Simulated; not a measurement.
# SiGeF6: one molecule under many settings

How do the results and run time of SiGeF6 respond when the settings are drawn wide?

Computed with an electronic-structure code, Gaussian basis. Level: the settings change from run to run.

## (1) The geometry

The structure was relaxed beforehand with PBE0-D4 in a triple-zeta def2 set.

SMILES `F[Si](F)(F)[Ge]([F])([F])[F]`, 8 atoms, charge 0, spin multiplicity 1.

Atoms are counted from 1 here; the program's logs count them from 0.

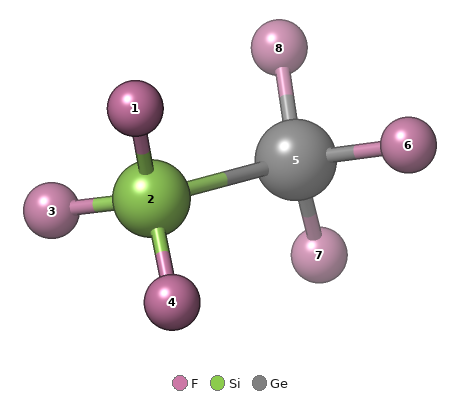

The geometry (fluorine pink, silicon green, germanium grey); atoms are numbered from 1 in the order of the file.

Coordinates:

```
F     0.7266   -1.6593    1.4265
Si    0.9007   -0.8666    0.0853
F     0.7970   -1.8589   -1.1238
F     2.3055   -0.1711    0.0698
Ge   -0.8062    0.7833   -0.0916
F    -0.7695    1.9081    1.1974
F    -0.6847    1.7019   -1.5302
F    -2.3774    0.1056   -0.0891
```

## (2) PBE/def2-TZVP

This run has charge -1, multiplicity 2, density fitting with cc-pVTZ-jkfit, D4 dispersion.

File in.yaml:

```yaml
crystal:
  periodic: [false, false, false]
  atoms:
    - {symbol: F, position_ang: [0.726555, -1.659303, 1.426469]}
    - {symbol: Si, position_ang: [0.900728, -0.866614, 0.085320]}
    - {symbol: F, position_ang: [0.796989, -1.858881, -1.123825]}
    - {symbol: F, position_ang: [2.305514, -0.171121, 0.069775]}
    - {symbol: Ge, position_ang: [-0.806172, 0.783330, -0.091582]}
    - {symbol: F, position_ang: [-0.769486, 1.908069, 1.197433]}
    - {symbol: F, position_ang: [-0.684673, 1.701854, -1.530174]}
    - {symbol: F, position_ang: [-2.377354, 0.105566, -0.089116]}
basis:
  gaussian: {orbitals: def2-TZVP, fitting: {mean_field: cc-pVTZ-jkfit}}
total_charge: -1
magnetization: {spin_polarized: true, initial_magnetization: 1}
hamiltonian: {xc: {name: PBE}, dispersion: d4}
```

On the command line:

```sh
dft run in.yaml --threads 4 --pin off --events-out ev --progress --plain --max-ram 11315MiB
```

The program printed:

```text
Functional definition: PBE
  name "PBE"
  cite "Perdew, Burke & Ernzerhof, Phys. Rev. Lett. 77, 3865 (1996) doi:10.1103/PhysRevLett.77.3865"
  parent pbe
  parameter kappa = 0.804
  parameter beta = 0.06672455060314922
  exchange = pbe_x(kappa = kappa, mu = beta*pi^2/3)
  correlation = pbe_c(beta = beta)
802 factors; integrals over basis functions are off by at most 8.4e-1 eV
mean field evaluation 1: about -80681.8847 eV, gradient 3.6e1 eV
mean field evaluation 2: about -80668.6821 eV, gradient 7.9e1 eV
mean field evaluation 4: about -80684.9376 eV, gradient 7.8e0 eV
mean field evaluation 8: about -80685.1837 eV, gradient 6.3e-1 eV
mean field evaluation 16: about -80685.1842 eV, gradient 1.9e-2 eV
mean field evaluation 32: about -80685.1842 eV, gradient 7.3e-6 eV
mean field evaluation 64: about -80684.9952 eV, gradient 4.2e0 eV
mean field evaluation 96: about -80683.9451 eV, gradient 2.0e0 eV
mean field evaluation 128: about -80685.1796 eV, gradient 4.5e-1 eV
mean field evaluation 160: about -80685.1827 eV, gradient 2.6e-1 eV
mean field -80685.18424631 eV, -2965.1258306696 hartree, gradient 9.8e-7 eV, S^2 0.751798; 14 other end points of the search recorded, 0 dependent functions left out
reference -80685.18429291 eV, -2965.1258323823 hartree; 51, 50 occupied and 220, 221 virtual orbitals, 802 factors
Total energy: -80685.42476599 eV, -2965.1346696049 hartree
```

Wall time 25 s (4 threads of Intel Xeon 6975P-C, shared host); peak memory 0.56 GiB.

⟨S²⟩ 0.752.

## (3) PBE/def2-mTZVP

Options: a point charge of 0.50 e beside it, D3(BJ) dispersion.

Changes to in.yaml since step 2:

```diff
@@ -12,5 +12,4 @@
 basis:
-  gaussian: {orbitals: def2-TZVP, fitting: {mean_field: cc-pVTZ-jkfit}}
-total_charge: -1
-magnetization: {spin_polarized: true, initial_magnetization: 1}
-hamiltonian: {xc: {name: PBE}, dispersion: d4}
+  gaussian: {orbitals: def2-mTZVP, point_charges: [{charge: 0.50, position_ang: [6.554, -0.363, 0.972]}]}
+hamiltonian: {xc: {name: PBE}, dispersion: d3bj}
+output: {forces: true}
```

Same command.

The program printed (excerpt; [...] marks lines left out):

```text
Functional definition: PBE
  name "PBE"
  cite "Perdew, Burke & Ernzerhof, Phys. Rev. Lett. 77, 3865 (1996) doi:10.1103/PhysRevLett.77.3865"
  parent pbe
[...]
1415 factors; their error is unknown
[...]
mean field -80684.70492633 eV, -2965.1082159854 hartree, gradient 4.8e-5 eV, S^2 0.000000; 0 other end points of the search recorded, 0 dependent functions left out
[...]
reference -80684.70496038 eV, -2965.1082172365 hartree; 50, 50 occupied and 122, 122 virtual orbitals, 1415 factors
Total energy: -80684.86538124 eV, -2965.1141125944 hartree
Atom 0 at     0.726555    -1.659303     1.426469 Å, force    -0.033236    -0.558031     0.961888 eV/Å
Atom 1 at     0.900728    -0.866614     0.085320 Å, force    -1.177090     0.606997    -0.131566 eV/Å
Atom 2 at     0.796989    -1.858881    -1.123825 Å, force     0.007596    -0.686227    -0.832871 eV/Å
Atom 3 at     2.305514    -0.171121     0.069775 Å, force     1.288053     0.538601     0.014260 eV/Å
Atom 4 at    -0.806172     0.783330    -0.091582 Å, force     0.440749    -0.543198     0.036498 eV/Å
Atom 5 at    -0.769486     1.908069     1.197433 Å, force     0.092013     0.575946     0.714476 eV/Å
Atom 6 at    -0.684673     1.701854    -1.530174 Å, force     0.135056     0.457547    -0.770317 eV/Å
Atom 7 at    -2.377354     0.105566    -0.089116 Å, force    -0.752403    -0.398751     0.009483 eV/Å
Dipole moment:     0.179526    -0.247358     0.016161 e Å
```

Wall time 1 s (4 threads of Intel Xeon 6975P-C, shared host); peak memory 0.26 GiB.

Largest force 1.396 eV/Å, dipole 1.47 D.

## (4) r2SCAN50/ANO-RCC-VTZP

Options: atoms shaken by 0.08 Å, a grid of angular degree 11, D3(BJ) with three-body dispersion.

File in.yaml:

```yaml
crystal:
  periodic: [false, false, false]
  atoms:
    - {symbol: F, position_ang: [0.736023, -1.627748, 1.394655]}
    - {symbol: Si, position_ang: [0.960236, -0.703124, 0.060424]}
    - {symbol: F, position_ang: [0.875505, -1.805580, -1.111209]}
    - {symbol: F, position_ang: [2.236239, -0.247006, 0.140800]}
    - {symbol: Ge, position_ang: [-0.795154, 0.750664, -0.146234]}
    - {symbol: F, position_ang: [-0.897811, 1.948114, 1.282965]}
    - {symbol: F, position_ang: [-0.587109, 1.767081, -1.588587]}
    - {symbol: F, position_ang: [-2.417443, -0.014294, -0.005057]}
basis:
  gaussian: {orbitals: ANO-RCC-VTZP, final_grid: {core_spheres: 5, valence_spheres: 4, degree: 11}}
hamiltonian: {xc: {name: r2SCAN50}, dispersion: d3bjatm}
output: {forces: true}
```

Same command.

The program printed (excerpt; [...] marks lines left out):

```text
Functional definition: r2SCAN50
  name "r2SCAN50"
  cite "Bursch, Neugebauer, Ehlert & Grimme, J. Chem. Phys. 156, 134105 (2022) doi:10.1063/5.0086040"
  cite "Furness, Kaplan, Ning, Perdew & Sun, J. Phys. Chem. Lett. 11, 8208 (2020) doi:10.1021/acs.jpclett.0c02405"
  cite "Furness, Kaplan, Ning, Perdew & Sun, J. Phys. Chem. Lett. 11, 9248 (2020) doi:10.1021/acs.jpclett.0c03077"
  parent r2scan
[...]
1618 factors; integrals over basis functions are off by at most 8.0e-4 eV
[...]
mean field -81321.91141653 eV, -2988.5251225863 hartree, gradient 1.3e-5 eV, S^2 0.000000; 0 other end points of the search recorded, 0 dependent functions left out
[...]
reference -81321.91143353 eV, -2988.5251232108 hartree; 50, 50 occupied and 207, 207 virtual orbitals, 1618 factors
Total energy: -81321.97363239 eV, -2988.5274089768 hartree
Relativity: scalar
Atom 0 at     0.736023    -1.627748     1.394655 Å, force    -0.127213     1.798999    -1.834912 eV/Å
Atom 1 at     0.960236    -0.703124     0.060424 Å, force   -12.900244   -10.071902     0.292149 eV/Å
Atom 2 at     0.875505    -1.805580    -1.111209 Å, force    -0.222489     1.715386     1.003314 eV/Å
Atom 3 at     2.236239    -0.247006     0.140800 Å, force    13.834853     5.885150     0.632735 eV/Å
Atom 4 at    -0.795154     0.750664    -0.146234 Å, force    -3.394421     3.416829     1.596817 eV/Å
Atom 5 at    -0.897811     1.948114     1.282965 Å, force     0.381205    -2.546368    -3.144943 eV/Å
Atom 6 at    -0.587109     1.767081    -1.588587 Å, force    -0.547200    -1.593268     2.085823 eV/Å
Atom 7 at    -2.417443    -0.014294    -0.005057 Å, force     2.975510     1.395174    -0.630983 eV/Å
Dipole moment:     0.552690    -0.132604    -0.186873 e Å
```

Run time: 13 s. Hardware: 4 threads of Intel Xeon 6975P-C, shared host; peak memory 1.1 GiB.

Largest force 16.369 eV/Å, dipole 2.87 D.

## (5) B3LYP5/def2-SVPD

File in.yaml:

```yaml
crystal:
  periodic: [false, false, false]
  atoms:
    - {symbol: F, position_ang: [0.726555, -1.659303, 1.426469]}
    - {symbol: Si, position_ang: [0.900728, -0.866614, 0.085320]}
    - {symbol: F, position_ang: [0.796989, -1.858881, -1.123825]}
    - {symbol: F, position_ang: [2.305514, -0.171121, 0.069775]}
    - {symbol: Ge, position_ang: [-0.806172, 0.783330, -0.091582]}
    - {symbol: F, position_ang: [-0.769486, 1.908069, 1.197433]}
    - {symbol: F, position_ang: [-0.684673, 1.701854, -1.530174]}
    - {symbol: F, position_ang: [-2.377354, 0.105566, -0.089116]}
basis:
  gaussian: {orbitals: def2-SVPD}
hamiltonian: {xc: {name: B3LYP5}}
output: {forces: true}
```

The command is unchanged.

The program printed (excerpt; [...] marks lines left out):

```text
Functional definition: B3LYP5
  name "B3LYP5"
  cite "Stephens, Devlin, Chabalowski & Frisch, J. Phys. Chem. 98, 11623 (1994) doi:10.1021/j100096a001"
  cite "Becke, Phys. Rev. A 38, 3098 (1988) doi:10.1103/PhysRevA.38.3098"
  cite "Lee, Yang & Parr, Phys. Rev. B 37, 785 (1988) doi:10.1103/PhysRevB.37.785"
  cite "Vosko, Wilk & Nusair, Can. J. Phys. 58, 1200 (1980) doi:10.1139/p80-159"
[...]
1781 factors; their error is unknown
[...]
mean field -80675.05998346 eV, -2964.7537708725 hartree, gradient 3.4e-5 eV, S^2 0.000000; 0 other end points of the search recorded, 0 dependent functions left out
[...]
reference -80675.06030144 eV, -2964.7537825580 hartree; 50, 50 occupied and 150, 150 virtual orbitals, 1781 factors
Total energy: -80675.06030144 eV, -2964.7537825580 hartree
Atom 0 at     0.726555    -1.659303     1.426469 Å, force    -0.188112    -0.813356     1.387482 eV/Å
Atom 1 at     0.900728    -0.866614     0.085320 Å, force    -1.039850     1.005348    -0.107390 eV/Å
Atom 2 at     0.796989    -1.858881    -1.123825 Å, force    -0.114581    -1.019933    -1.252376 eV/Å
Atom 3 at     2.305514    -0.171121     0.069775 Å, force     1.446617     0.727323    -0.016885 eV/Å
Atom 4 at    -0.806172     0.783330    -0.091582 Å, force     0.559620    -0.540784     0.058162 eV/Å
Atom 5 at    -0.769486     1.908069     1.197433 Å, force     0.012978     0.522246     0.593547 eV/Å
Atom 6 at    -0.684673     1.701854    -1.530174 Å, force     0.051612     0.427377    -0.663387 eV/Å
Atom 7 at    -2.377354     0.105566    -0.089116 Å, force    -0.728283    -0.308221     0.000848 eV/Å
Dipole moment:     0.284939    -0.275288     0.029801 e Å
```

It took 2.8 s on 4 threads of Intel Xeon 6975P-C, shared host; peak memory 0.8 GiB.

Largest force 1.619 eV/Å, dipole 1.91 D.

## (6) r2SCAN0/aug-cc-pVDZ

Options: coordinates scaled by 1.12, D3(BJ) dispersion, the search for lower states set to off.

File in.yaml:

```yaml
crystal:
  periodic: [false, false, false]
  atoms:
    - {symbol: F, position_ang: [0.813741, -1.858420, 1.597645]}
    - {symbol: Si, position_ang: [1.008815, -0.970608, 0.095558]}
    - {symbol: F, position_ang: [0.892628, -2.081947, -1.258684]}
    - {symbol: F, position_ang: [2.582176, -0.191656, 0.078147]}
    - {symbol: Ge, position_ang: [-0.902913, 0.877330, -0.102572]}
    - {symbol: F, position_ang: [-0.861824, 2.137037, 1.341125]}
    - {symbol: F, position_ang: [-0.766834, 1.906076, -1.713794]}
    - {symbol: F, position_ang: [-2.662636, 0.118234, -0.099810]}
basis:
  gaussian: {orbitals: aug-cc-pVDZ}
hamiltonian: {xc: {name: r2SCAN0}, dispersion: d3bj}
scf: {lower_state_search: off}
```

Same command.

The program printed (excerpt; [...] marks lines left out):

```text
Warning: the engine holds no damping parameters fitted to this dispersion correction and functional, so the run takes those fitted to r2scan0 beside the three-body term, which d3bj leaves out (hamiltonian.dispersion, under Limitations)
Functional definition: r2SCAN0
  name "r2SCAN0"
  cite "Bursch, Neugebauer, Ehlert & Grimme, J. Chem. Phys. 156, 134105 (2022) doi:10.1063/5.0086040"
  cite "Furness, Kaplan, Ning, Perdew & Sun, J. Phys. Chem. Lett. 11, 8208 (2020) doi:10.1021/acs.jpclett.0c02405"
  cite "Furness, Kaplan, Ning, Perdew & Sun, J. Phys. Chem. Lett. 11, 9248 (2020) doi:10.1021/acs.jpclett.0c03077"
  parent r2scan
[...]
1929 factors; their error is unknown
[...]
mean field -80693.17681657 eV, -2965.4195522093 hartree, gradient 9.3e-6 eV, S^2 0.000000; 0 other end points of the search recorded, 0 dependent functions left out
reference -80693.17683289 eV, -2965.4195528089 hartree; 50, 50 occupied and 151, 151 virtual orbitals, 1929 factors
Total energy: -80693.22886514 eV, -2965.4214649587 hartree
Checks for a lower state left out: stability, starts, cluster_reference, orbital_swaps, neighbouring_geometries, increment
```

Wall time 2.2 s (4 threads of Intel Xeon 6975P-C, shared host); peak memory 0.71 GiB.

(Continued in part 2 of 2.)
